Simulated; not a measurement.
**Field-gradient calculation of TaN**

- system: TaN (P6/mmm, 6 atoms in the cell)
- method: DFT, PBE, plane waves, PAW, spin-polarised

Figures and captions count atoms from 1; the log counts them from 0 in places.

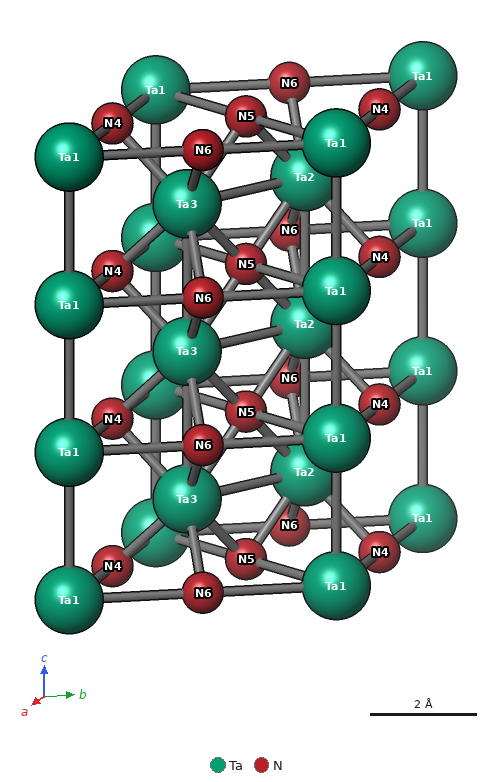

**Figure 1.** The structure as given in the input (ball-and-stick view of the cell of the calculation, repeated 1 × 1 × 3, seen slightly off an axis; atoms are numbered from 1 in the order of the input).

## The input
```yaml
crystal:
  lattice:
    - [5.1849992558, 0.0, 0.0]
    - [-2.5924996279, 4.4903410741, 0.0]
    - [0.0, 0.0, 2.908]
  atoms:
    - { symbol: Ta, position: [0.0, 0.0, 0.0], spin: 2.0 }
    - { symbol: Ta, position: [0.3333333333, 0.6666666667, 0.5], spin: 2.0 }
    - { symbol: Ta, position: [0.6666666667, 0.3333333333, 0.5], spin: 2.0 }
    - { symbol: "N", position: [0.5, 0.0, 0.0] }
    - { symbol: "N", position: [0.5, 0.5, 0.0] }
    - { symbol: "N", position: [0.0, 0.5, 0.0] }
magnetization:
  spin_polarized: true
kpoints:
  mp_grid: { grid: [6, 6, 10] }
scf:
  occupations: { method: fermi_dirac, width: 0.05 }
hamiltonian:
  xc: pbe
  pseudopotentials: { kind: paw, frozen_core: stored }
output:
  forces: true
  stress: true
  populations: true
  efg: { quadrupole_moments_barn: { Ta: 3.17, "N": 0.02044 } }
basis:
  ecutwfc: "14.7 Ry"
```

Hardware: 1 thread of AMD EPYC (Zen 5), 64 GiB of memory available, shared host.

Command:
```bash
dft run input.yaml --threads 1 --pin off --max-ram 3072MiB --backend cpu --events-out ev --progress --plain --runs-dir out
```

## Output
```
Warning: basis.ecutwfc = 200.00368890801178 eV is below the records' recommended 420 eV, and the density's cutoff is lower with it unless basis.ecutrho_ratio is high enough to keep the records' density cutoff: compare with a run at a higher cutoff
Ta: output.efg is read without spin–orbit coupling, which moves field gradients at and beside such atoms by some per cent and up to a factor of two; PAW files take it under magnetization.noncollinear and magnetization.spin_orbit
Engine: dft, x86_64-unknown-linux-gnu
Pseudopotentials: kind: paw
Pseudopotential: Ta, paw, valence charge 13, recommended cutoff 420 eV (normal), Ta.paw
Pseudopotential: N, paw, valence charge 5, recommended cutoff 420 eV (normal), N.paw
Functional definition: PBE
  parameter kappa = 0.804
  parameter beta = 0.06672455060314922
  exchange = pbe_x(kappa = kappa, mu = beta*pi^2/3)
  correlation = pbe_c(beta = beta)
Crystal: 6 atoms, lattice volume = 67.705 Å³
Basis set: ecut = 200.00368890801178 eV, 421 PW (Γ), exchange–correlation on 48×48×30 points (8 copies of the dense FFT grid, shifted against one another)
Bands: 36, of which v1, the nominal top of the filled ones, is band 27 counted from 1 (26 counted from 0)
Symmetry: 24 space group operations
Space group: P6/mmm (ITA 191), of the structure as read, at distance tolerance 4.1e-5 Å
Magnetic group: BNS 191.233 (UNI 1463), of the structure as read, at distance tolerance 4.1e-5 Å
k-points: 42 of 360
Non-local potential: Ta, projectors of the file, l = 0: 3, l = 1: 2, l = 2: 2, l = 3: 1
Non-local potential: N, projectors of the file, l = 0: 2, l = 1: 2, l = 2: 1
PAW form: soft (Blöchl's): semilocal exchange-correlation on the pseudo side does not see the compensation charge
PAW one-centre angular grid: Ta, 590 points (default); XC on 64 Gauss nodes
PAW one-centre angular grid: N, 110 points (default); XC on 64 Gauss nodes
Initial density: superposition of atomic densities (chi_scale 0.1, normalization cell, long waves kept (reshape's long-wave potential 0.02 eV rms))
Starting moments: Σ|m| = 6 μB on 3 of 6 sites
Initial wavefunctions: pseudopotential atomic-orbital guess
Functional: x = pbe(κ = 0.804, μ = 0.2195149727645171), c = pbe(β = 0.06672455060314922)
SCF iter   1: F=—  HF=-30941.303823 eV  |F-HF|=—  |Δ(HF+E_count)|=         —  Δρ=7.24e-2 (↑7.24e-2 ↓6.30e-2)  dr2=3.22e0  dr2_m=1.78e0  M=0.210 μB ∫|m|=0.599 μB  β_m=0.30  ethr=3.10e-3  ⟨swp⟩=5.0  Hψ=11629  notcnv=0
Mixer restart at iter 1: flushing history
preconditioner: auto → Kerker (q_TF=auto, 2.627 Å⁻¹)  [metal: Δε(μ)=0.030 eV  Ē_g=10.480 eV  σ=0.050 eV  W_gap=0.15  n_scr=26 (ndim 8)  ℏωp=24.7 eV  f_vac=0.000  D(μ)=1.43/eV (n_scr^D=6)]
spin=Collinear: Kerker preconditioning applied to the charge; magnetization (m = ρ↑ − ρ↓) channel mixes plain (no charge-response kernel on spin).
SCF iter   2: F=—  HF=-30940.616764 eV  |F-HF|=—  |Δ(HF+E_count)|=   6.87e-1  Δρ=5.25e-2 (↑5.25e-2 ↓4.60e-2)  dr2=1.94e0  dr2_m=9.01e-1  M=0.139 μB ∫|m|=0.461 μB  β_m=0.65  ethr=3.10e-3  ⟨swp⟩=1.3  Hψ=3758  notcnv=0  defer=10
SCF iter   3: F=—  HF=-30940.007910 eV  |F-HF|=—  |Δ(HF+E_count)|=   6.09e-1  Δρ=4.47e-3 (↑4.47e-3 ↓3.98e-3)  dr2=3.34e-2  dr2_m=5.25e-3  M=-0.005 μB ∫|m|=0.055 μB  β_m=0.82  ethr=3.10e-3  ⟨swp⟩=2.0  Hψ=5135  notcnv=0  defer=146
SCF iter   4: F=—  HF=-30940.053867 eV  |F-HF|=—  |Δ(HF+E_count)|=   4.60e-2  Δρ=1.68e-3 (↑1.68e-3 ↓1.53e-3)  dr2=1.23e-2  dr2_m=1.59e-4  M=0.001 μB ∫|m|=0.017 μB  β_m=0.91  ethr=6.19e-5  ⟨swp⟩=2.6  Hψ=5838  notcnv=0  defer=141
SCF iter   5: F=—  HF=-30940.053961 eV  |F-HF|=—  |Δ(HF+E_count)|=   9.34e-5  Δρ=6.29e-4 (↑6.29e-4 ↓5.08e-4)  dr2=1.56e-3  dr2_m=2.92e-5  M=-0.000 μB ∫|m|=0.007 μB  β_m=0.96  ethr=2.27e-5  ⟨swp⟩=2.1  Hψ=3927  notcnv=0  defer=146
SCF iter   6: F=—  HF=-30940.053820 eV  |F-HF|=—  |Δ(HF+E_count)|=   1.40e-4  Δρ=2.38e-4 (↑2.38e-4 ↓2.38e-4)  dr2=4.59e-4  dr2_m=9.23e-7  M=-0.000 μB ∫|m|=0.001 μB  β_m=0.98  ethr=2.90e-6  ⟨swp⟩=2.0  Hψ=3809  notcnv=0  defer=146
SCF iter   7: F=—  HF=-30940.053870 eV  |F-HF|=—  |Δ(HF+E_count)|=   5.00e-5  Δρ=1.22e-4 (↑1.19e-4 ↓1.22e-4)  dr2=1.24e-4  dr2_m=2.62e-7  M=-0.000 μB ∫|m|=0.000 μB  β_m=0.99  ethr=8.51e-7  ⟨swp⟩=1.9  Hψ=3222  notcnv=0  defer=146
SCF iter   8: F=—  HF=-30940.053851 eV  |F-HF|=—  |Δ(HF+E_count)|=   1.88e-5  Δρ=3.01e-5 (↑2.85e-5 ↓3.01e-5)  dr2=5.34e-6  dr2_m=8.74e-9  M=-0.000 μB ∫|m|=0.000 μB  β_m=0.88  ethr=2.30e-7  ⟨swp⟩=2.0  Hψ=3463  notcnv=0  defer=146
SCF iter   9: F=—  HF=-30940.053968 eV  |F-HF|=—  |Δ(HF+E_count)|=   1.17e-4  Δρ=1.58e-5 (↑1.07e-5 ↓1.58e-5)  dr2=2.10e-7  dr2_m=7.84e-9  M=0.000 μB ∫|m|=0.000 μB  β_m=0.94  ethr=9.89e-9  ⟨swp⟩=2.0  Hψ=4976  notcnv=0  defer=146
SCF iter  10: F=—  HF=-30940.053968 eV  |F-HF|=—  |Δ(HF+E_count)|=   2.30e-8  Δρ=2.86e-6 (↑2.86e-6 ↓2.39e-6)  dr2=4.69e-8  dr2_m=2.73e-10  M=-0.000 μB ∫|m|=0.000 μB  β_m=0.97  ethr=3.88e-10  ⟨swp⟩=2.1  Hψ=4053  notcnv=0  defer=146
SCF iter  11: F=-30940.053968 eV  HF=-30940.053968 eV  |F-HF|=3.78e-10  |Δ(HF+E_count)|=   1.59e-9  Δρ=6.00e-7 (↑6.00e-7 ↓5.83e-7)  dr2=6.46e-10  dr2_m=6.77e-12  M=0.000 μB ∫|m|=0.000 μB  ethr=8.68e-11  ⟨swp⟩=7.1  Hψ=9311  notcnv=0
SCF 1 converged in 11 iterations: F = -30940.053968 eV  dr2 = 6.46e-10
  greatest PAW one-centre occupation: 1.016 electrons in one spin orbital (limit 2), on the Ta atom at site 2 (counted from 0), in its partial waves of l = 1
```

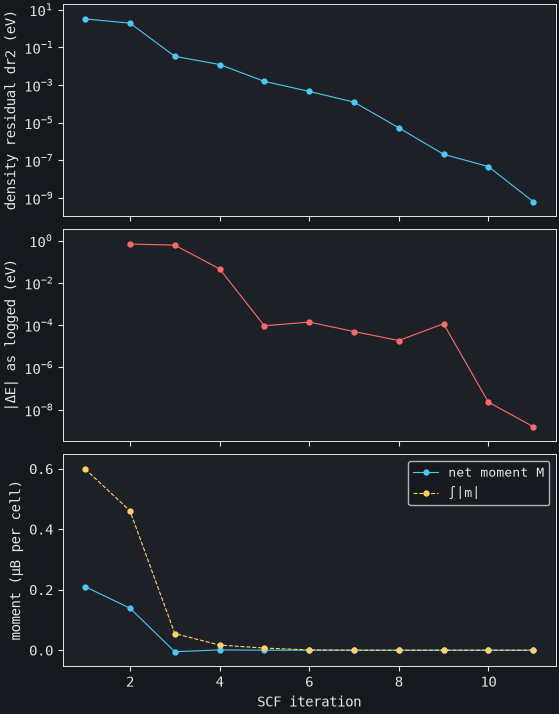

**Figure 2.** Convergence of the self-consistent field: density residual dr2, size of the energy change and magnetic moment against the SCF iteration. The residual falls at every step. The net moment goes from 0.2 to 0.0 μB per cell, and ∫|m| falls to zero.

```
WARN: the starting moments were not kept: the SCF closed with an absolute magnetisation of 2.9e-6 μB, where they sum to 6 μB in size (3 sites). That is at most 0.1 of that sum. Measured as dr2_m measures the in/out step, that magnetisation stands 1.0e-12 eV from none, at or under the dr2_threshold of 1.0e-7 eV: it is no larger than a step whose dr2_m would equal this threshold. The system may hold no moment; this SCF shows only that its start led to no more than that. To try another start: raise the starting moments (crystal.atoms[].spin, magnetization.per_species, magnetization.initial_magnetization, or on a non-collinear deck that types none of these the spinor_matrix: blocks that start its atoms; where the total moment is fixed, keep their sum and leave initial_magnetization as it is; typed ones take the place of any that the run laid by itself, positive ones on a crystal's lanthanoids without a Hubbard term where scf.initial_density.shell_occupations: [] is typed) or, if the notice of its spin-set hold's release reads "site moments contracting" or "site moments show no strong build", lengthen the hold (scf.mixing.spin_hold: { on: { confirm: 4 } }). Each may lead to a state that holds a moment. A second SCF, from the converged charge density, with the starting moments and any scf.initial_density.shell_occupations laid on it anew, would have followed, and was not run: the deck does not ask for one (magnetization.retry_lost_moments is false, the default). To let it run, set magnetization.retry_lost_moments: true and run the deck again, where that key's refused combinations let it; where memory then withholds it, that run's warning says so.
SCF converged after 11 iterations
Magnetization: 0.0000 μB (27.0000 up, 27.0000 down)
Absolute magnetization: 0.0000 μB (∫|ρ↑−ρ↓|, with the PAW one-centre terms)
Spin contamination: 0.0000 ħ² per cell (⟨S²⟩ above its minimum at these occupations)
Per-site moments (μB) at R_I (Å): [(-2.9490944412652426e-7, 1.0694060965056291), (-1.316844308068119e-7, 0.8607786302951544), (-1.3168443073902786e-7, 0.8607786302951544), (3.6544291470758327e-7, 0.8607786302951547), (3.6544291480188927e-7, 0.8607786302951547), (3.6544291477838024e-7, 0.8607786302951544)]
Free energy (F): -30940.053968 eV
Harris-Foulkes:  -30940.053968 eV  (|F-HF|=3.78e-10)
Internal energy: -30940.046645 eV  (E = F + TS)
E sigma→0 (E₀):  -30940.050306 eV
Entropy (-TS):   -0.007323 eV (-1.221 meV/atom)
Fermi energy:    19.738037 eV
--- Per-component energies (eV) ---
  E_band       = -216.872011
  E_kinetic    = 1506.002634
  E_local      = -2021.840938  (includes V_loc(G=0)·N_el)
  E_nonlocal   = 158.681158
  E_hartree    = 690.403136
  E_xc         = -843.523768
  E_vxc        = -852.627103  (∫ρ·V_xc dr)
  E_paw        = -25563.591087  (= ΣΔE_a)
  E_vpaw       = -387.917661  (= ΣTr[D̂ρ^β])
  E_aug_tail   = 0.023180  (compensation charges beyond the density's cutoff)
  E_ewald      = -4866.200960
  E_smearing   = -0.007323  (= −TS)
  E_closure    = 0.000000  (closes the sum)
  Σ components = -30940.053968   (vs F -30940.053968, Δ=0.00e0)
--- Forces (eV/Å), atoms counted from 1 ---
  atom   1  Ta     0.00000000     0.00000000     0.00000000
  atom   2  Ta     0.00000000    -0.00000000    -0.00000000
  atom   3  Ta     0.00000000     0.00000000     0.00000000
  atom   4  N      0.00000000    -0.00000000    -0.00000000
  atom   5  N     -0.00000000    -0.00000000    -0.00000000
  atom   6  N     -0.00000000     0.00000000     0.00000000
  max |Σ_I F_I| component: 4.21e-30 eV/Å
--- Stress (GPa, compression-positive) ---
       16.149263       0.000000       0.000000
        0.000000      16.149263       0.000000
        0.000000       0.000000      16.962436
  P = ⅓ Tr σ = 16.4203 GPa (164.203 kbar)
--- PAW observables at the nuclei: V_zz in 10²¹ V/m², potentials from the cell's mean, atoms counted from 1 ---
  atom   1  Ta V_zz =   -35.987361   η = 0.0000   by run symmetry: allowed   C_q = -2758.4406 MHz
            electrostatic potential = -14497.512649 V   contact ρ = 8154412.532999 e/Å³   contact ρ_s (e/Å³): all electrons +0.000047, valence +0.000047
  atom   2  Ta V_zz =   -35.400462   η = 0.0000   by run symmetry: allowed   C_q = -2713.4546 MHz
            electrostatic potential = -14498.252551 V   contact ρ = 8154475.096602 e/Å³   contact ρ_s (e/Å³): all electrons -0.000002, valence -0.000001
  atom   3  Ta V_zz =   -35.400462   η = 0.0000   by run symmetry: allowed   C_q = -2713.4546 MHz
            electrostatic potential = -14498.252551 V   contact ρ = 8154475.096602 e/Å³   contact ρ_s (e/Å³): all electrons -0.000002, valence -0.000001
  atom   4  N  V_zz =    +2.485880   η = 0.5866   by run symmetry: allowed   C_q = +1.2286 MHz
            electrostatic potential = -525.105676 V   contact ρ = 1416.437150 e/Å³   contact ρ_s (e/Å³): all electrons +0.000001, valence +0.000002
  atom   5  N  V_zz =    +2.485880   η = 0.5866   by run symmetry: allowed   C_q = +1.2286 MHz
            electrostatic potential = -525.105676 V   contact ρ = 1416.437150 e/Å³   contact ρ_s (e/Å³): all electrons +0.000001, valence +0.000002
  atom   6  N  V_zz =    +2.485880   η = 0.5866   by run symmetry: allowed   C_q = +1.2286 MHz
            electrostatic potential = -525.105676 V   contact ρ = 1416.437150 e/Å³   contact ρ_s (e/Å³): all electrons +0.000001, valence +0.000002
--- Band table (eV; the first three rows and the last of 84) ---
  k-point 0 ↑: bands = ["-49.8893", "-49.8416", "-49.6141", "-16.4897", "-16.4897", "-16.1341", "-16.1341", "-15.9523", "-15.7906", "-15.7906", "-15.7831", "-15.0456", "0.7186", "3.8449", "3.8449", "9.4586", "12.7125", "12.7125", "13.5254", "13.5254", "14.1663", "16.3697", "16.9375", "16.9375", "17.5026", "17.7503", "18.5891", "18.5891", "20.6641", "20.6641", "20.9452", "21.9155", "21.9155", "23.0082", "23.1448", "23.1448"]
  k-point 1 ↑: bands = ["-49.8848", "-49.8371", "-49.6105", "-16.4662", "-16.4662", "-16.1143", "-16.1143", "-16.0369", "-15.8142", "-15.7801", "-15.7801", "-15.0670", "0.9429", "3.7384", "3.7384", "9.8522", "12.7200", "12.7200", "13.4756", "13.4756", "14.0849", "16.3679", "16.3679", "16.6195", "17.5601", "18.1949", "18.8131", "18.8131", "20.8326", "20.8326", "21.0640", "22.1037", "22.1037", "22.8071", "22.8071", "23.1665"]
  k-point 2 ↑: bands = ["-49.8730", "-49.8263", "-49.6017", "-16.4718", "-16.4718", "-16.2516", "-16.1308", "-16.0774", "-16.0774", "-15.8148", "-15.8148", "-15.2856", "1.5544", "3.4518", "3.4518", "10.6941", "12.5379", "12.5379", "13.2982", "13.2982", "13.4551", "15.5894", "15.5894", "17.1981", "17.6648", "19.3402", "19.3404", "19.3404", "19.8250", "19.8250", "21.3920", "22.5690", "22.5690", "23.3692", "23.4746", "23.4746"]
  k-point 41 ↓: bands = ["-49.8194", "-49.8194", "-49.5781", "-16.7735", "-16.7735", "-16.3772", "-16.1506", "-16.1506", "-15.9165", "-15.8649", "-15.8649", "-15.6886", "2.6778", "3.2033", "3.2033", "11.8872", "11.8872", "12.6104", "12.6104", "13.0187", "13.1873", "13.4254", "16.3035", "16.3035", "17.3466", "17.3466", "18.0028", "22.5284", "22.5284", "22.5896", "22.5896", "22.6096", "23.7219", "23.7219", "23.9690", "26.4055"]
--- Löwdin populations: 6 sites ---
  site symbol       q [e]    m [muB]
     0     Ta     12.5233    -0.0000
     1     Ta     12.0772    -0.0000
     2     Ta     12.0772    -0.0000
     3      N      5.6856     0.0000
     4      N      5.6856     0.0000
     5      N      5.6856     0.0000
  spilling = 0.004918 (of n_electrons = 54.000000)
```

## File populations.tsv
```
# site	symbol	l	j	q_up	q_dn
# orbitals = lowdin
# n_electrons = 54.000000
# spilling = 0.004918
0	Ta	0_5S	-	0.984385	0.984385
0	Ta	0_6S	-	0.331611	0.331611
0	Ta	1_5P	-	2.994783	2.994783
0	Ta	2_5D	-	1.950862	1.950863
1	Ta	0_5S	-	0.971865	0.971865
1	Ta	0_6S	-	0.273447	0.273447
1	Ta	1_5P	-	2.989818	2.989818
1	Ta	2_5D	-	1.803461	1.803461
2	Ta	0_5S	-	0.971865	0.971865
2	Ta	0_6S	-	0.273447	0.273447
2	Ta	1_5P	-	2.989818	2.989818
2	Ta	2_5D	-	1.803461	1.803461
3	N	0_2S	-	0.753133	0.753133
3	N	1_2P	-	2.089660	2.089660
4	N	0_2S	-	0.753133	0.753133
4	N	1_2P	-	2.089660	2.089660
5	N	0_2S	-	0.753133	0.753133
5	N	1_2P	-	2.089660	2.089660
```

## Summary

| quantity | value |
| --- | --- |
| outcome | converged |
| space group (tolerance 0.01 Å) | P6/mmm (191) |
| electrons treated | 54 |
| free energy | −30940.0540 eV |
| Fermi energy | 19.738 eV |
| net moment of the cell | 0.00 μB |
| integrated absolute moment | 0.00 μB |
| pressure | 16.42 GPa |
| field gradient V_zz (10²¹ V/m²) | Ta −35.99, Ta −35.40, Ta −35.40, N 2.49, N 2.49, N 2.49 |
| largest force (length of the vector), held atoms and coordinates included | under 0.001 eV/Å |
| wall time | 3.3 s |
| peak memory | 0.43 GiB |

## Notes

Settings chosen away from the usual ones: basis.ecutwfc = "14.7 Ry". These settings are looser than, or depart from, a standard set-up, so the numbers are not reference values for this system. The program warns: the cutoff is below the recommended one; the field gradients leave out spin–orbit coupling; some starting moments were not kept. Spin–orbit coupling is left out, which matters for Ta.
